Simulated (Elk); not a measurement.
# A spectrum of diamond on a coarse and a fine mesh

Diamond (C) in the cubic space group Fd3̄m; a = 3.567 Å. Two runs with PBEsol in Elk differ in the mesh of k-points alone. The plot shows ε₂, with Lorentzian lines of 0.20 eV full width.

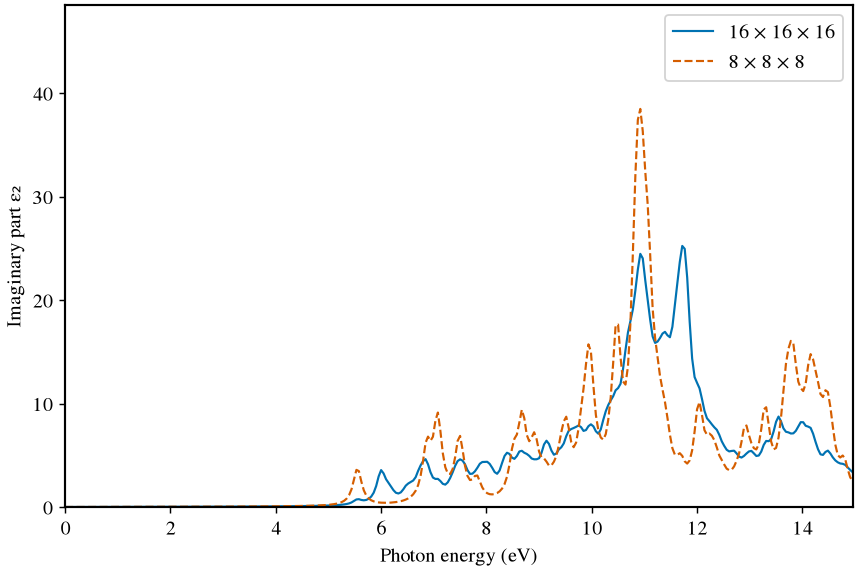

The two curves differ by up to 53 % of the tallest peak. The coarse mesh has peaks at 7.1, 8.7, 9.9 and 10.5 eV where the fine one gives less than two thirds of the height. With few points each transition shows as a line of its own, so such peaks belong largely to the sampling, not to the crystal. The finer curve still shows ripples too, so it isn't settled either. The dielectric constant ε∞ is less sensitive: 6.01 on the coarse mesh and 5.95 on the fine one.

Unless a measurement is named, the values are calculated.

Wall times in the study that this comes from, which may hold more runs than are used here (Elk, PBEsol, LAPW, C, 2 atoms), all on 4 threads of Arm Neoverse V2, shared host:

| run | k-mesh | wall time |
| --- | --- | --- |
| SCF | 16×16×16 | 11 s |
| independent-particle spectrum | 16×16×16 | 1.9 s |
| SCF | 8×8×8 | 2 s |
| independent-particle spectrum | 8×8×8 | 0.3 s |

Each time is that of one step. Some steps read the files of earlier runs, which need not all be listed here.
